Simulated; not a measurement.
# Rb₂Te: infrared and Raman lines

Rb₂Te (space group Fm3̄m, No. 225), a = 8.262 Å. The modes were computed with LDA by linear response (a plane-wave cutoff of 925 eV and 6 × 6 × 6 k-points). Each line is drawn with a width of 4 cm⁻¹, chosen for the plot; the lines are those of transverse modes, and the longitudinal ones of polar modes lie higher.

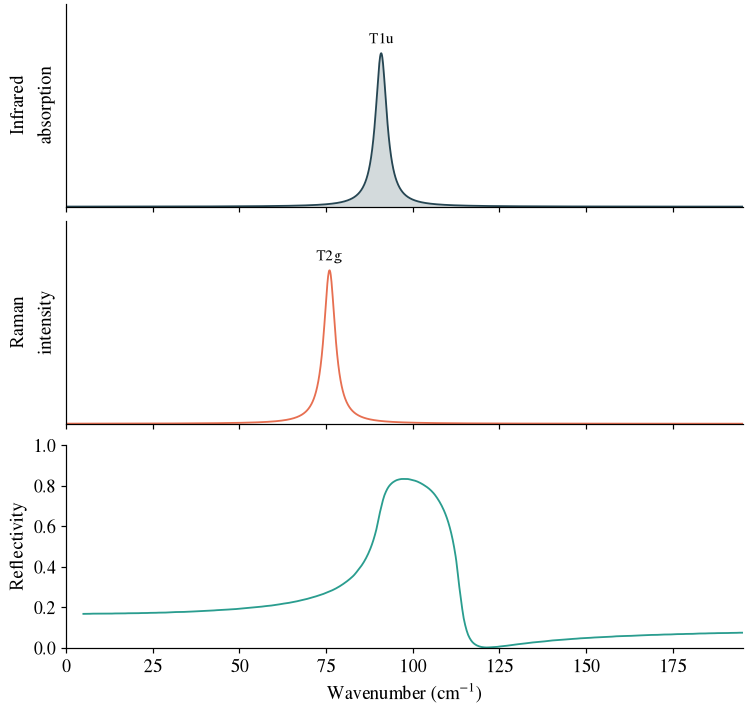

The primitive cell has three atoms, so there are 6 optical modes at the zone centre; they fall on two frequencies. Only the T1u mode at 90.9 cm⁻¹ shows in the infrared spectrum. Only the T2g mode at 76.0 cm⁻¹ shows in the Raman spectrum. No mode appears in both spectra, as must be in a crystal with inversion symmetry. The vibrations raise the dielectric constant from 3.62 (electrons alone) to 5.68. By the Lyddane–Sachs–Teller relation the longitudinal partner of the single infrared mode then lies at 114 cm⁻¹. More than 80 % of the light is reflected from about 95 to 105 cm⁻¹: the reststrahlen band. The reflectivity treats each mode as an oscillator whose damping is assumed to be 2 % of its frequency.

Whether Rb₂Te takes this structure at room conditions isn't tested here.

Cost of the run (DFPT phonons and Raman tensors, LDA, Rb2Te, 3 atoms, k-mesh 6×6×6, cutoff 925.2 eV): 3.7 min of wall time on 4 threads of Arm Neoverse V2, shared host.
